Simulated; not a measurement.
# Thermal expansion of SiC

Moissanite 3C (SiC) in the cubic space group F4̄3m, with a = 4.402 Å. Computed with RPBE phonons in the quasi-harmonic approximation.

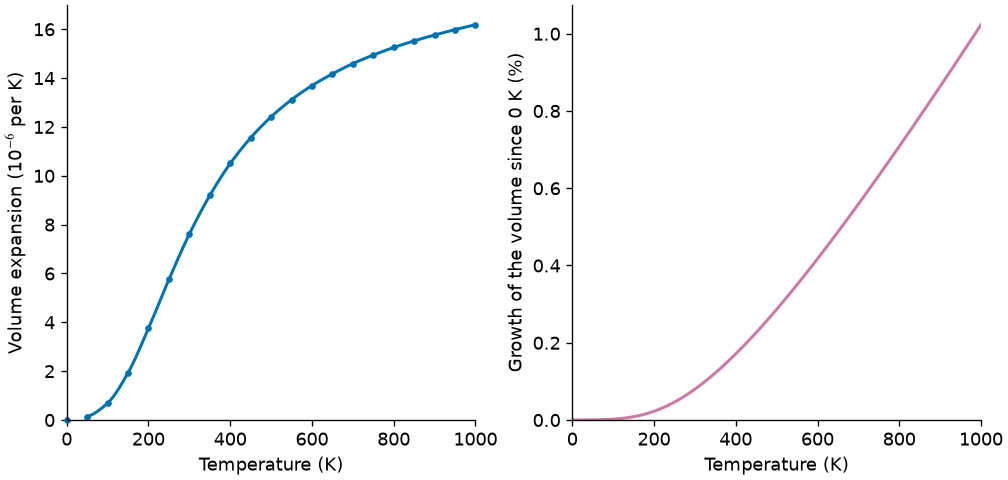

At 300 K the volume grows by 7.6 × 10⁻⁶ per kelvin, which is 2.5 × 10⁻⁶ for a length. From 0 to 1000 K the volume grows by 1.02 % in all. These are quasi-harmonic values: phonons at several volumes, no other anharmonic effects.

Wall times in the study that this comes from, which may hold more runs than are used here (unnamed code, RPBE, SiC, 2 atoms), all on 2 threads of Arm Neoverse V2, shared host:

| run | k-mesh | cutoff | q-mesh | wall time |
| --- | --- | --- | --- | --- |
| SCF | 8×8×8 | 420 eV | – | 1 s |
| cell relaxation | 10×10×10 | 420 eV | – | 5.1 s |
| cell relaxation | 12×12×12 | 420 eV | – | 2.3 s |
| DFPT phonons and thermal expansion | 12×12×12 | 487.2 eV | 2×2×2 | 2.4 min |
